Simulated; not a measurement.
# ρ(T) of MoP2 (Cmc2_1) in two numbers

Can the computed ρ(T) of MoP2 (Cmc2_1) be held by the Bloch–Grüneisen form, and does the fit predict a row it has not seen?

The resistivities were computed with an electronic-structure code (DFT PBEsol, scalar-relativistic, plane waves, PAW; PAW set soft_1) from the linearised Boltzmann equation with harmonic phonons, on q 4×4×3, k 12×12×9, scattering 20×20×12; the fit below is done by hand on them.

### Step 1. The data

The structure is orthorhombic, space group Cmc2_1 (No. 36). The conventional cell has a = 3.124 Å, b = 11.144 Å, c = 4.951 Å, α = 90.00°, β = 90.00°, γ = 90.00°. Mo on site a is surrounded by 7 P at 2.47 to 2.48 Å. Around P on site a lie 1 P at 2.16 Å and 4 Mo at 2.47 Å. P on site a has 1 P at 2.16 Å and 3 Mo at 2.47 to 2.48 Å as nearest neighbours.

This is the relaxed cell of the run, from steps not shown here.

The mean resistivity of the three axes from 50 to 800 K, with one row held back; the colder rows stay outside the fit and test it at the end:

| T (K) | ρ (μΩ cm) |
| --- | --- |
| 50 | 0.5254 |
| 80 | 2.707 |
| 100 | 5.235 |
| 150 | 14.07 |
| 200 | 24.34 |
| 273 | 39.33 |
| 300 | 44.68 |
| 400 | 63.5 |
| 500 | 80.77 |
| 600 | ? |
| 800 | 125.4 |

The resistivity is not converged: the component that moves most changes by 13 % between the two finest meshes at 300 K.

### Step 2. The fit

Bloch and Grüneisen's form is ρ(T) = A (T/Θ)⁵ J₅(Θ/T), with J₅(z) the integral of x⁵/((eˣ − 1)(1 − e⁻ˣ)) from 0 to z. It goes as T⁵ far below Θ and as A T/(4Θ) far above. For a trial Θ the best A is the geometric mean of ρ/[(T/Θ)⁵ J₅] over the rows, and the scatter of that ratio measures the fit:

| Θ (K) | A (μΩ cm) | scatter (%) |
| --- | --- | --- |
| 284 | 128.2 | 45.2 |
| 378 | 203.8 | 23.3 |
| 424 | 250.9 | 13.2 |
| 472 | 308.6 | 6.6 |
| 520 | 376.2 | 12.7 |
| 590 | 495.3 | 26.8 |
| 708 | 762.8 | 49.8 |

The scatter is least at Θ = 472 K, with A = 308.6 μΩ cm (6.6 % r.m.s.).

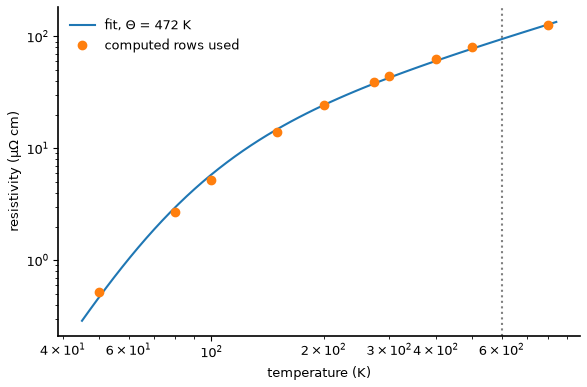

The fit through the rows used; the dotted line marks the temperature held back.

### Step 3. Prediction and check

At T = 600 K, Θ/T = 0.787, J₅ = 0.09253 and (T/Θ)⁵ = 3.319, so the fit gives 94.79 μΩ cm. The computed value is 96.66 μΩ cm: the fit is off by -1.94 %. Outside its range, at 20 K, it gives 0.00525 against 0.0107 μΩ cm computed, 0.49 times that; at that temperature the run's own test moves by 40 % between meshes in the component that moves most. Among the rows used, the largest miss is +11.5 %, at 100 K.

### Step 4. What the two numbers mean

Θ = 472 K is 1.39 times ħω_log/k_B (340 K) and 0.61 of the highest phonon frequency (776 K). The high-temperature slope of the fit, A/(4Θ), is 0.163 μΩ cm/K. The same slope from the run's transport coupling and plasma energy, 2π k_B λ_tr/(ħ ε₀ ω_p²) with λ_tr = 0.180, 0.168, 0.158 (xx, yy, zz) and ħω_p = 2.01, 1.70, 2.30 (xx, yy, zz) eV, is 0.177 μΩ cm/K in the mean of the axes, +8.4 % from it. For comparison, the computed rows rise by 0.144 μΩ cm/K between the two hottest.

### Step 5. What came out

| Quantity | Value |
| --- | --- |
| Θ | 472 K |
| A | 308.6 μΩ cm |
| scatter of the fit | 6.6 % |
| held-back row at 600 K, fit against computed | 94.79 against 96.66 μΩ cm |

**Reading.** Two numbers, Θ = 472 K and A = 309 μΩ cm, hold the computed ρ(T) from 50 to 800 K within 6.65 % r.m.s. and predict the held-back row within 1.94 %. At 20 K, outside the rows fitted, it gives 0.49 times the computed value. The misses are not random: the largest is +11.5 %, at 100 K. So large a scatter means that the form does not describe this metal. By the run's own test the resistivity at 300 K moves by 13 % between its two finest scattering meshes, in the component that moves most. The mean hides an anisotropy: at 300 K the components are 45.4, 58.7, 29.9 (xx, yy, zz) μΩ cm. The relaxed volume lies -2.6 % from the database entry, whose temperature is not recorded here; volume shifts the phonons and ρ. The fit describes the calculation: impurities, thermal expansion, changes of phase and anharmonicity are in neither.

The run (DFPT phonons and electron-phonon coupling, PBEsol, MoP2, 6 atoms, k-mesh 12×12×9, cutoff 420 eV, q-mesh 4×4×3, dense mesh 20×20×12) took 7.8 min on 1 × NVIDIA GB200 (shared by up to 2 runs) with 16 threads of Arm Neoverse V2, shared host.

[Hosts, paths, dates, database ids (printed as entryN), source tags and the programs' standing remarks are cut or masked in the printed files.]
